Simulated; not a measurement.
## CaS (Oldhamite): pressure against volume, fitted and tested on a withheld row

The database entry behind the starting cell differs from later determinations by our own check (0.1 to 0.3 % short, probably kX units), so it need not match the best structure at ambient conditions.

System: CaS (Oldhamite), 1 Ca and 1 S in the cell, space group Fm-3m. From the study “CaS (Oldhamite, Fm-3m): a volume series of phonon spectra”.

Method: DFT LDA, scalar-relativistic, plane waves, PAW. Settings shared by all rows: cutoff 420 eV, 8×8×8 k-mesh, fixed occupations.

Each row is one run; the cell is scaled evenly and the fractional positions agree within 0.0002.

The table, with one value held back (times on 4 threads of Intel Xeon Platinum 8488C (Sapphire Rapids), shared host):

```tsv
volume (Å³/atom)	pressure (GPa)	time
20.883	2.205	0.33 s
21.206	1.065	0.35 s
21.852	-0.967	1.4 s
22.175	?	0.34 s
22.605	-2.972	0.47 s
```

What pressure should the row at volume = 22.175 Å³/atom hold? Fit a suitable law to the other rows.

**Law.** The bulk modulus is B = −dP/d ln V, and it changes with volume, so the pressure is fitted as a parabola in u = ln(V/21.852). In symbols, P = c0 + c1 u + c2 u², with pressure in GPa.

**Fit.** Least squares on 4 rows gives c0 = -0.96852, c1 = -63.7489 and c2 = 136.488.

```tsv
volume (Å³/atom)	u	computed	fit	computed − fit
20.883	-0.045357	2.205	2.2037	0.0013
21.206	-0.030008	1.065	1.0674	-0.0024
21.852	0	-0.967	-0.9685	0.0015
22.605	0.033879	-2.972	-2.9716	-0.0004
```

At V = 21.852, where u = 0, the slope gives B = −dP/d ln V = 63.7 GPa. The fit crosses zero pressure at u = -0.0147, V = 21.53 Å³/atom.

**Prediction.** At volume = 22.175 Å³/atom, u = 0.014673, so the law predicts -1.8745 GPa. The computed value is -1.871 GPa, 0.0035 above the prediction (0.2 % of it). The row lies between fitted rows, so this is an interpolation.

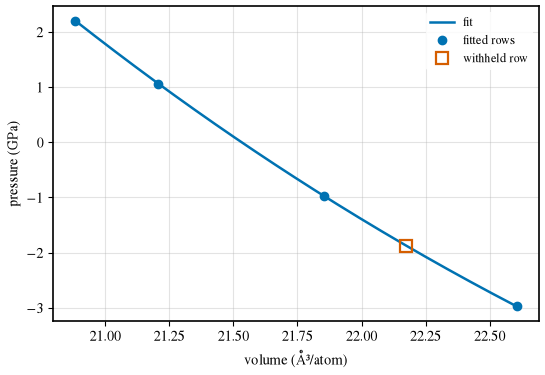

The rows, the fitted law and the withheld row.

[Logs are printed without paths, hosts, clocks, repeated set-up lines and the standing remarks that a program may print on its own settings, such as how far it seeks lower states.]

[Hosts, paths, dates, database ids (printed as entryN), source tags and the programs' standing remarks are cut or masked in the printed files.]

[A step with changed settings may run another functional than the one named; its input shows which.]
